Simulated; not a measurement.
# Al₂H (doublet): PBE, r2SCAN, PBE0, B3LYP, wB97M-V, B2PLYP, RPA-PBE over vertical spin and charge gaps, cc-pVDZ

How well do these functionals follow the top wave-function level for Al₂H (doublet) over vertical spin and charge gaps?

Computed with an electronic-structure code, Gaussian basis. Level: cc-pVDZ, all electrons in the functionals, frozen cores in the correlation of double hybrids and RPA.

To be run: PBE, r2SCAN, PBE0, B3LYP, wB97M-V, B2PLYP, RPA-PBE, at charge 0, doublet; charge 0, quartet; charge 1, singlet; charge 1, triplet.

5 further runs of the same task are left out: 5 set aside as unsound or not needed.

## 1. The geometry

The geometry is a PBE0/def2-TZVP stationary point (not a proven minimum).

3 atoms, charge 0, spin multiplicity 2.

Atoms are counted from 1 here; the program's logs count them from 0.

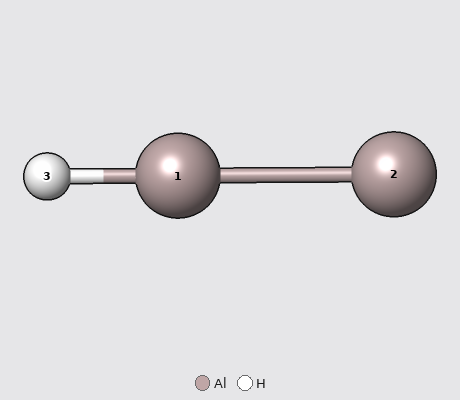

The structure; aluminium light grey, hydrogen white; atoms are numbered from 1 in the order of the file.

No dispersion term is added; wB97M-V holds VV10 nonlocal correlation. B3LYP takes the VWN-RPA correlation.

The geometry shown and the zero of energy belong to the point charge 0, doublet. The yardstick, FCI, and other wave-function levels (R restricted, U unrestricted, valence and pair active spaces) come from earlier runs.

## 2. PBE, charge 0, doublet

in.yaml

```yaml
crystal:
  periodic: [false, false, false]
  atoms:
    - {symbol: Al, position_ang: [0.000000, 0.000000, 0.352569]}
    - {symbol: Al, position_ang: [0.000000, 0.000000, -2.324369]}
    - {symbol: H, position_ang: [0.000000, 0.000000, 1.971799]}
basis:
  gaussian: {orbitals: cc-pVDZ}
magnetization: {spin_polarized: true, initial_magnetization: 1}
hamiltonian: {xc: {name: PBE}}
output: {orbitals: {seedname: orbitals}}
```

Command:

```console
$ dft run in.yaml --threads 1 --pin off --events-out ev --progress --plain --max-ram 4096MiB --backend cpu
```

The log of the run, cut to the lines that bear on the results:

```text
Functional definition: PBE
  name "PBE"
  cite "Perdew, Burke & Ernzerhof, Phys. Rev. Lett. 77, 3865 (1996) doi:10.1103/PhysRevLett.77.3865"
  parent pbe
[...]
406 factors; integrals over basis functions are off by at most 1.0e-3 eV
[...]
mean field -13200.18853717 eV, -485.0979813319 hartree, gradient 2.1e-6 eV, S^2 0.756156; 10 other end points of the search recorded, 0 dependent functions left out
reference -13200.18857230 eV, -485.0979826229 hartree; 14, 13 occupied and 27, 28 virtual orbitals, 406 factors
Total energy: -13200.18857230 eV, -485.0979826229 hartree
```

Run time: 7 s. Hardware: 1 thread of AMD EPYC 7R13, shared host.

From the report: ⟨S²⟩ of the determinant 0.756 (pure doublet: 0.75).

## 3. PBE, charge 0, quartet

Changes to in.yaml since step 2:

```diff
@@ -8,3 +8,3 @@
   gaussian: {orbitals: cc-pVDZ}
-magnetization: {spin_polarized: true, initial_magnetization: 1}
+magnetization: {spin_polarized: true, initial_magnetization: 3}
 hamiltonian: {xc: {name: PBE}}
```

Launched as before.

The log of the run, cut to the lines that bear on the results:

```text
Functional definition: PBE
  name "PBE"
  cite "Perdew, Burke & Ernzerhof, Phys. Rev. Lett. 77, 3865 (1996) doi:10.1103/PhysRevLett.77.3865"
  parent pbe
[...]
406 factors; integrals over basis functions are off by at most 1.0e-3 eV
[...]
mean field -13199.44766853 eV, -485.0707549114 hartree, gradient 4.5e-5 eV, S^2 3.753382; 0 other end points of the search recorded, 0 dependent functions left out
reference -13199.44770658 eV, -485.0707563099 hartree; 15, 12 occupied and 26, 29 virtual orbitals, 406 factors
Total energy: -13199.44770658 eV, -485.0707563099 hartree
```

Run time: 0.94 s. Hardware: 1 thread of AMD EPYC 7R13, shared host.

From the report: ⟨S²⟩ of the determinant 3.753 (pure quartet: 3.75).

From charge 0, doublet: +0.741 eV.

## 4. PBE, charge 1, singlet

Changes to in.yaml since step 3:

```diff
@@ -8,3 +8,4 @@
   gaussian: {orbitals: cc-pVDZ}
-magnetization: {spin_polarized: true, initial_magnetization: 3}
+total_charge: 1
+magnetization: {spin_polarized: true, initial_magnetization: 0}
 hamiltonian: {xc: {name: PBE}}
```

Same command.

The log of the run, cut to the lines that bear on the results:

```text
Functional definition: PBE
  name "PBE"
  cite "Perdew, Burke & Ernzerhof, Phys. Rev. Lett. 77, 3865 (1996) doi:10.1103/PhysRevLett.77.3865"
  parent pbe
[...]
406 factors; integrals over basis functions are off by at most 1.0e-3 eV
[...]
mean field -13193.82667502 eV, -484.8641872101 hartree, gradient 9.1e-6 eV, S^2 0.000000; 10 other end points of the search recorded, 0 dependent functions left out
reference -13193.82671093 eV, -484.8641885299 hartree; 13, 13 occupied and 28, 28 virtual orbitals, 406 factors
Total energy: -13193.82671093 eV, -484.8641885299 hartree
```

Wall time 6 s (1 thread of AMD EPYC 7R13, shared host).

From the report: ⟨S²⟩ of the determinant 0.000 (pure singlet: 0.00).

From charge 0, doublet: +6.362 eV.

## 5. PBE, charge 1, triplet

Changes to in.yaml since step 4:

```diff
@@ -9,3 +9,3 @@
 total_charge: 1
-magnetization: {spin_polarized: true, initial_magnetization: 0}
+magnetization: {spin_polarized: true, initial_magnetization: 2}
 hamiltonian: {xc: {name: PBE}}
```

The command is unchanged.

The log of the run, cut to the lines that bear on the results:

```text
Functional definition: PBE
  name "PBE"
  cite "Perdew, Burke & Ernzerhof, Phys. Rev. Lett. 77, 3865 (1996) doi:10.1103/PhysRevLett.77.3865"
  parent pbe
[...]
406 factors; integrals over basis functions are off by at most 1.0e-3 eV
[...]
mean field -13192.79913486 eV, -484.8264258057 hartree, gradient 7.9e-5 eV, S^2 2.005422; 1 other end points of the search recorded, 0 dependent functions left out
reference -13192.79917468 eV, -484.8264272692 hartree; 14, 12 occupied and 27, 29 virtual orbitals, 406 factors
Total energy: -13192.79917468 eV, -484.8264272692 hartree
```

It took 1.1 s on 1 thread of AMD EPYC 7R13, shared host.

From the report: ⟨S²⟩ of the determinant 2.005 (pure triplet: 2.00).

From charge 0, doublet: +7.389 eV.

## 6. r2SCAN, charge 0, doublet

in.yaml

```yaml
crystal:
  periodic: [false, false, false]
  atoms:
    - {symbol: Al, position_ang: [0.000000, 0.000000, 0.352569]}
    - {symbol: Al, position_ang: [0.000000, 0.000000, -2.324369]}
    - {symbol: H, position_ang: [0.000000, 0.000000, 1.971799]}
basis:
  gaussian: {orbitals: cc-pVDZ}
magnetization: {spin_polarized: true, initial_magnetization: 1}
hamiltonian: {xc: {name: r2SCAN}}
output: {forces: true}
```

The command is unchanged.

The log of the run:

```text
Functional definition: r2SCAN
  name "r2SCAN"
  cite "Furness, Kaplan, Ning, Perdew & Sun, J. Phys. Chem. Lett. 11, 8208 (2020) doi:10.1021/acs.jpclett.0c02405"
  cite "Furness, Kaplan, Ning, Perdew & Sun, J. Phys. Chem. Lett. 11, 9248 (2020) doi:10.1021/acs.jpclett.0c03077"
  parent r2scan
  parameter k0 = 0.174
  parameter k1 = 0.065
  parameter a1 = 4.9479
  exchange = r2scan_x(k0 = k0, k1 = k1, a1 = a1)
  correlation = r2scan_c
406 factors; integrals over basis functions are off by at most 1.0e-3 eV
mean field evaluation 1: about -13205.4910 eV, gradient 6.2e0 eV
mean field evaluation 2: about -13205.5387 eV, gradient 5.1e0 eV
mean field evaluation 4: about -13205.9277 eV, gradient 3.8e-1 eV
mean field evaluation 8: about -13205.9280 eV, gradient 1.6e-2 eV
mean field evaluation 16: about -13205.9349 eV, gradient 2.1e-1 eV
mean field evaluation 32: about -13205.9300 eV, gradient 5.3e-3 eV
mean field evaluation 64: about -13204.8455 eV, gradient 2.1e-1 eV
mean field -13205.93593736 eV, -485.3091943932 hartree, gradient 6.0e-6 eV, S^2 0.937784; 13 other end points of the search recorded, 0 dependent functions left out
the calculation of the forces begins
reference -13205.93595186 eV, -485.3091949259 hartree; 14, 13 occupied and 27, 28 virtual orbitals, 406 factors
WARN: the results are in doubt because the forces break the atoms' symmetry
Total energy: -13205.93595186 eV, -485.3091949259 hartree
Atom 0 at     0.000000     0.000000     0.352569 Å, force     0.003734     0.000000    -0.143209 eV/Å
Atom 1 at     0.000000     0.000000    -2.324369 Å, force    -0.001407    -0.000000     0.061285 eV/Å
Atom 2 at     0.000000     0.000000     1.971799 Å, force    -0.002327    -0.000000     0.081925 eV/Å
Dipole moment:    -0.004483     0.000000     0.058706 e Å
In doubt: the forces break the atoms' symmetry
```

Wall time 14 s (1 thread of AMD EPYC 7R13, shared host).

From the report: ⟨S²⟩ of the determinant 0.938 (pure doublet: 0.75). Mind the lines of doubt at the end of the log.

## 7. r2SCAN, charge 0, quartet

Changes to in.yaml since step 6:

```diff
@@ -8,4 +8,3 @@
   gaussian: {orbitals: cc-pVDZ}
-magnetization: {spin_polarized: true, initial_magnetization: 1}
+magnetization: {spin_polarized: true, initial_magnetization: 3}
 hamiltonian: {xc: {name: r2SCAN}}
-output: {forces: true}
```

Launched as before.

The log of the run, cut to the lines that bear on the results:

```text
Functional definition: r2SCAN
  name "r2SCAN"
  cite "Furness, Kaplan, Ning, Perdew & Sun, J. Phys. Chem. Lett. 11, 8208 (2020) doi:10.1021/acs.jpclett.0c02405"
  cite "Furness, Kaplan, Ning, Perdew & Sun, J. Phys. Chem. Lett. 11, 9248 (2020) doi:10.1021/acs.jpclett.0c03077"
  parent r2scan
[...]
406 factors; integrals over basis functions are off by at most 1.0e-3 eV
[...]
mean field -13205.39163391 eV, -485.2891916103 hartree, gradient 6.3e-5 eV, S^2 3.761728; 0 other end points of the search recorded, 0 dependent functions left out
reference -13205.39164863 eV, -485.2891921511 hartree; 15, 12 occupied and 26, 29 virtual orbitals, 406 factors
Total energy: -13205.39164863 eV, -485.2891921511 hartree
```

It took 2 s on 1 thread of AMD EPYC 7R13, shared host.

From the report: ⟨S²⟩ of the determinant 3.762 (pure quartet: 3.75).

From charge 0, doublet: +0.544 eV.

## 8. r2SCAN, charge 1, singlet

Changes to in.yaml since step 7:

```diff
@@ -8,3 +8,4 @@
   gaussian: {orbitals: cc-pVDZ}
-magnetization: {spin_polarized: true, initial_magnetization: 3}
+total_charge: 1
+magnetization: {spin_polarized: true, initial_magnetization: 0}
 hamiltonian: {xc: {name: r2SCAN}}
```

Same command.

The log of the run, cut to the lines that bear on the results:

```text
Functional definition: r2SCAN
  name "r2SCAN"
  cite "Furness, Kaplan, Ning, Perdew & Sun, J. Phys. Chem. Lett. 11, 8208 (2020) doi:10.1021/acs.jpclett.0c02405"
  cite "Furness, Kaplan, Ning, Perdew & Sun, J. Phys. Chem. Lett. 11, 9248 (2020) doi:10.1021/acs.jpclett.0c03077"
  parent r2scan
[...]
406 factors; integrals over basis functions are off by at most 1.0e-3 eV
[...]
mean field -13199.44210892 eV, -485.0705505996 hartree, gradient 1.9e-5 eV, S^2 0.168333; 11 other end points of the search recorded, 0 dependent functions left out
reference -13199.44212410 eV, -485.0705511576 hartree; 13, 13 occupied and 28, 28 virtual orbitals, 406 factors
Total energy: -13199.44212410 eV, -485.0705511576 hartree
```

Wall time 6.5 s (1 thread of AMD EPYC 7R13, shared host).

From the report: ⟨S²⟩ of the determinant 0.168 (pure singlet: 0.00).

From charge 0, doublet: +6.494 eV.

## 9. r2SCAN, charge 1, triplet

Changes to in.yaml since step 8:

```diff
@@ -9,3 +9,4 @@
 total_charge: 1
-magnetization: {spin_polarized: true, initial_magnetization: 0}
+magnetization: {spin_polarized: true, initial_magnetization: 2}
 hamiltonian: {xc: {name: r2SCAN}}
+output: {forces: true}
```

Same command.

The log of the run:

```text
Functional definition: r2SCAN
  name "r2SCAN"
  cite "Furness, Kaplan, Ning, Perdew & Sun, J. Phys. Chem. Lett. 11, 8208 (2020) doi:10.1021/acs.jpclett.0c02405"
  cite "Furness, Kaplan, Ning, Perdew & Sun, J. Phys. Chem. Lett. 11, 9248 (2020) doi:10.1021/acs.jpclett.0c03077"
  parent r2scan
  parameter k0 = 0.174
  parameter k1 = 0.065
  parameter a1 = 4.9479
  exchange = r2scan_x(k0 = k0, k1 = k1, a1 = a1)
  correlation = r2scan_c
406 factors; integrals over basis functions are off by at most 1.0e-3 eV
mean field evaluation 1: about -13197.1386 eV, gradient 9.8e0 eV
mean field evaluation 2: about -13193.1947 eV, gradient 1.8e1 eV
mean field evaluation 4: about -13198.6487 eV, gradient 8.4e-1 eV
mean field evaluation 8: about -13198.6581 eV, gradient 2.3e-2 eV
mean field evaluation 16: about -13198.5582 eV, gradient 2.3e0 eV
mean field -13198.65806611 eV, -485.0417375578 hartree, gradient 7.6e-5 eV, S^2 2.015645; 3 other end points of the search recorded, 0 dependent functions left out
the calculation of the forces begins
reference -13198.65808164 eV, -485.0417381284 hartree; 14, 12 occupied and 27, 29 virtual orbitals, 406 factors
Total energy: -13198.65808164 eV, -485.0417381284 hartree
Atom 0 at     0.000000     0.000000     0.352569 Å, force     0.000000     0.000000    -0.164421 eV/Å
Atom 1 at     0.000000     0.000000    -2.324369 Å, force    -0.000000    -0.000000     0.609181 eV/Å
Atom 2 at     0.000000     0.000000     1.971799 Å, force    -0.000000    -0.000000    -0.444760 eV/Å
Dipole moment:    -0.000000     0.000000    -0.216600 e Å
```

Wall time 3.4 s (1 thread of AMD EPYC 7R13, shared host).

From the report: ⟨S²⟩ of the determinant 2.016 (pure triplet: 2.00).

From charge 0, doublet: +7.278 eV.

## 10. PBE0, charge 0, doublet

Changes to in.yaml since step 9:

```diff
@@ -8,5 +8,4 @@
   gaussian: {orbitals: cc-pVDZ}
-total_charge: 1
-magnetization: {spin_polarized: true, initial_magnetization: 2}
-hamiltonian: {xc: {name: r2SCAN}}
-output: {forces: true}
+magnetization: {spin_polarized: true, initial_magnetization: 1}
+hamiltonian: {xc: {name: PBE0}}
+output: {forces: true, orbitals: {seedname: orbitals}}
```

Launched as before.

The log of the run:

```text
Functional definition: PBE0
  name "PBE0"
  cite "Adamo & Barone, J. Chem. Phys. 110, 6158 (1999) doi:10.1063/1.478522"
  cite "Perdew, Burke & Ernzerhof, Phys. Rev. Lett. 77, 3865 (1996) doi:10.1103/PhysRevLett.77.3865"
  parent pbe
  parameter a = 0.25
  parameter kappa = 0.804
  parameter beta = 0.06672455060314922
  exchange = (1 - a)*pbe_x(kappa = kappa, mu = beta*pi^2/3) + a*exact_x
  correlation = pbe_c(beta = beta)
406 factors; integrals over basis functions are off by at most 1.0e-3 eV
mean field evaluation 1: about -13201.0092 eV, gradient 5.7e0 eV
mean field evaluation 2: about -13201.1698 eV, gradient 3.8e0 eV
mean field evaluation 4: about -13201.3978 eV, gradient 1.9e-1 eV
mean field evaluation 8: about -13201.4167 eV, gradient 3.2e-2 eV
mean field evaluation 16: about -13201.4168 eV, gradient 5.7e-5 eV
mean field evaluation 32: about -13201.3385 eV, gradient 1.9e0 eV
mean field -13201.41675815 eV, -485.1431176204 hartree, gradient 3.3e-6 eV, S^2 0.757811; 2 other end points of the search recorded, 0 dependent functions left out
the calculation of the forces begins
reference -13201.41678453 eV, -485.1431185896 hartree; 14, 13 occupied and 27, 28 virtual orbitals, 406 factors
Total energy: -13201.41678453 eV, -485.1431185896 hartree
Atom 0 at     0.000000     0.000000     0.352569 Å, force     0.000000    -0.000000    -0.076884 eV/Å
Atom 1 at     0.000000     0.000000    -2.324369 Å, force    -0.000000     0.000000    -0.050871 eV/Å
Atom 2 at     0.000000     0.000000     1.971799 Å, force    -0.000000     0.000000     0.127755 eV/Å
Dipole moment:    -0.000000     0.000000     0.053105 e Å
```

It took 2.5 s on 1 thread of AMD EPYC 7R13, shared host.

From the report: ⟨S²⟩ of the determinant 0.758 (pure doublet: 0.75).

## 11. PBE0, charge 0, quartet

Changes to in.yaml since step 10:

```diff
@@ -8,4 +8,4 @@
   gaussian: {orbitals: cc-pVDZ}
-magnetization: {spin_polarized: true, initial_magnetization: 1}
+magnetization: {spin_polarized: true, initial_magnetization: 3}
 hamiltonian: {xc: {name: PBE0}}
-output: {forces: true, orbitals: {seedname: orbitals}}
+output: {orbitals: {seedname: orbitals}}
```

The command is unchanged.

The log of the run, cut to the lines that bear on the results:

```text
Functional definition: PBE0
  name "PBE0"
  cite "Adamo & Barone, J. Chem. Phys. 110, 6158 (1999) doi:10.1063/1.478522"
  cite "Perdew, Burke & Ernzerhof, Phys. Rev. Lett. 77, 3865 (1996) doi:10.1103/PhysRevLett.77.3865"
  parent pbe
[...]
406 factors; integrals over basis functions are off by at most 1.0e-3 eV
[...]
mean field -13200.62938680 eV, -485.1141822570 hartree, gradient 6.3e-5 eV, S^2 3.757817; 2 other end points of the search recorded, 0 dependent functions left out
reference -13200.62941534 eV, -485.1141833058 hartree; 15, 12 occupied and 26, 29 virtual orbitals, 406 factors
Total energy: -13200.62941534 eV, -485.1141833058 hartree
```

Run time: 2 s. Hardware: 1 thread of AMD EPYC 7R13, shared host.

From the report: ⟨S²⟩ of the determinant 3.758 (pure quartet: 3.75).

From charge 0, doublet: +0.787 eV.

Orbitals, density, ELF and potential are computed afterwards from the orbital file.

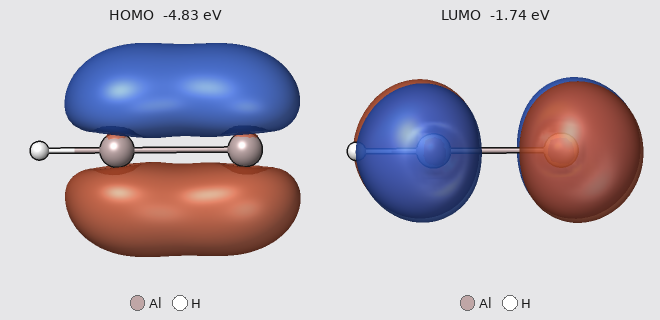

Frontier orbitals at PBE0/cc-pVDZ (alpha spin); each surface holds 70 % of the orbital's density, blue and red mark the sign.

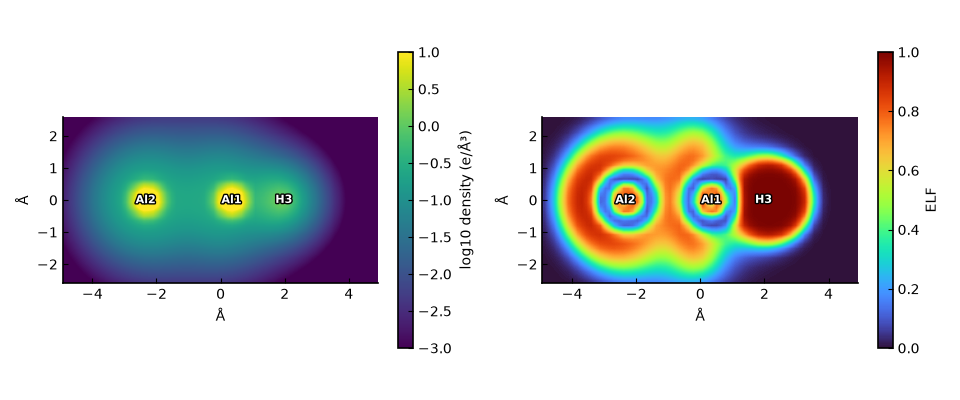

Density (left) and ELF (right) in a plane through or near 3 of the atoms.

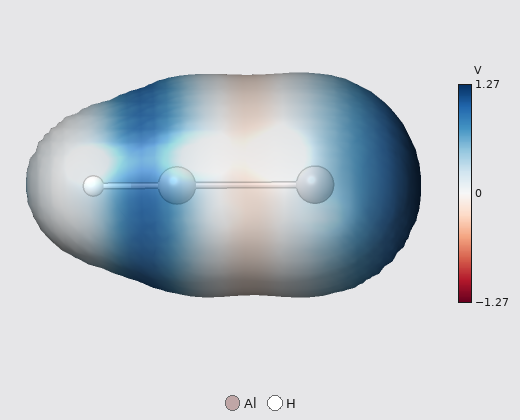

The potential that a unit positive charge feels on the 0.002 e/bohr³ surface, from -0.16 V near Al1 to 1.27 V near Al2.

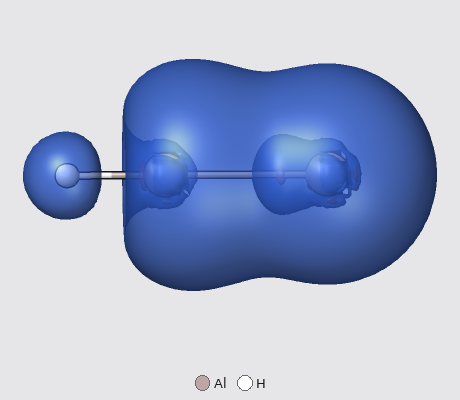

Spin density at ±0.02 e/Å³ (alpha excess blue, beta excess red).

## 12. PBE0, charge 1, singlet

Changes to in.yaml since step 11:

```diff
@@ -8,3 +8,4 @@
   gaussian: {orbitals: cc-pVDZ}
-magnetization: {spin_polarized: true, initial_magnetization: 3}
+total_charge: 1
+magnetization: {spin_polarized: true, initial_magnetization: 0}
 hamiltonian: {xc: {name: PBE0}}
```

The command is unchanged.

The log of the run, cut to the lines that bear on the results:

```text
Functional definition: PBE0
  name "PBE0"
  cite "Adamo & Barone, J. Chem. Phys. 110, 6158 (1999) doi:10.1063/1.478522"
  cite "Perdew, Burke & Ernzerhof, Phys. Rev. Lett. 77, 3865 (1996) doi:10.1103/PhysRevLett.77.3865"
  parent pbe
[...]
406 factors; integrals over basis functions are off by at most 1.0e-3 eV
[...]
mean field -13195.08769496 eV, -484.9105288381 hartree, gradient 1.5e-6 eV, S^2 0.000000; 1 other end points of the search recorded, 0 dependent functions left out
reference -13195.08772193 eV, -484.9105298294 hartree; 13, 13 occupied and 28, 28 virtual orbitals, 406 factors
Total energy: -13195.08772193 eV, -484.9105298294 hartree
```

It took 2.4 s on 1 thread of AMD EPYC 7R13, shared host.

From the report: ⟨S²⟩ of the determinant 0.000 (pure singlet: 0.00).

From charge 0, doublet: +6.329 eV.

(Continued in part 2 of 3.)
